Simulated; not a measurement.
# PtSe2 (Sudovikovite, P-3m1): stress along the axis against strain, fitted and tested on a withheld row

The database entry behind the starting cell has ideal inner coordinates that were not refined, so it need not match the best structure at ambient conditions.

System: PtSe2 (Sudovikovite, P-3m1), 2 Se and 1 Pt in the cell. From the study “PtSe2 (Sudovikovite, P-3m1) under uniaxial strain along c”.

Method: DFT PBE+D3(BJ), scalar-relativistic, plane waves, PAW; PAW set soft_1. Settings shared by all rows: cutoff 420 eV. Spin-orbit coupling is left out, which can matter for the heavy elements here. Only the zone centre was solved, so an instability at another wavevector cannot show here.

Stress is positive in compression; energies are extrapolated to zero smearing, and E0 is that at rest; the edges not held and the atoms are relaxed in each cell; all runs use 15×15×10 k points and Methfessel-Paxton smearing of 0.2 eV.

Computed values, one withheld:

```
strain (%)  stress along the axis (GPa)
        -4                        2.306
        -3                        1.651
        -2                        1.046
        -1                        0.495
         0                       -0.001
         1                       -0.440
         2                       -0.824
         3                            ?
         4                       -1.435
```

What stress along the axis should the row at strain = 3 % hold? Fit a suitable law to the other rows.

**Law.** Hooke's law makes the stress proportional to the strain at first, and higher-order elasticity bends the line, so a cubic is fitted; stress is positive in compression. In symbols, σ = c0 + c1 x + c2 x² + c3 x³, x in %, with stress along the axis in GPa.

**Fit.** Least squares on 8 rows gives c0 = 8.0884e-4, c1 = -0.46785, c2 = 0.02722 and c3 = 8.9048e-6.

```
strain (%)  computed      fit  computed − fit
        -4     2.306   2.3072         -0.0012
        -3     1.651   1.6491          0.0019
        -2     1.046   1.0453          0.0007
        -1     0.495   0.4959         -0.0009
         0    -0.001   0.0008         -0.0018
         1    -0.440  -0.4398         -0.0002
         2    -0.824  -0.8259          0.0019
         4    -1.435  -1.4345         -0.0005
```

The slope at zero strain gives a Young’s modulus of −100 c1 = 46.8 GPa along c.

**Prediction.** At strain = 3 % the law predicts -1.1575 GPa. The computed value is -1.154 GPa, 0.0035 above the prediction (0.3 % of it). The row lies between fitted rows, so this is an interpolation. The miss is 2.7 times the rms residual of the fit, 0.0013.

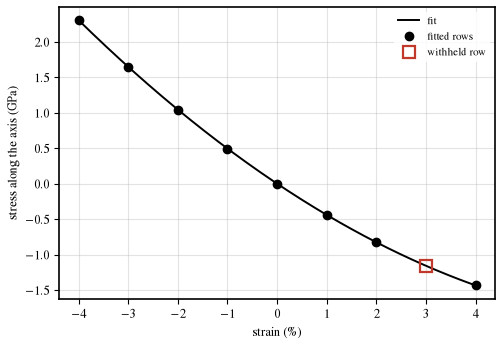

The rows, the fitted law and the withheld row.

Wall times in the study that this comes from, which may hold more runs than are used here (PBE+D3(BJ), PtSe2, 3 atoms, cutoff 420 eV), all on 4 threads of Intel Xeon at 2.50GHz (Skylake/Cascade Lake), shared host:

| run | k-mesh | runs | wall time |
| --- | --- | --- | --- |
| cell relaxation | 6×6×4 | 1 | 17 s |
| cell relaxation | 15×15×10 | 10 | 84 s to 3.2 min each |
| DFPT phonons | 15×15×10 | 9 | 4.8 to 6.5 min each |

[Logs are printed without paths, hosts, clocks, repeated set-up lines and the standing remarks that a program may print on its own settings, such as how far it seeks lower states.]

[Hosts, paths, dates, database ids (printed as entryN), source tags and the programs' standing remarks are cut or masked in the printed files.]
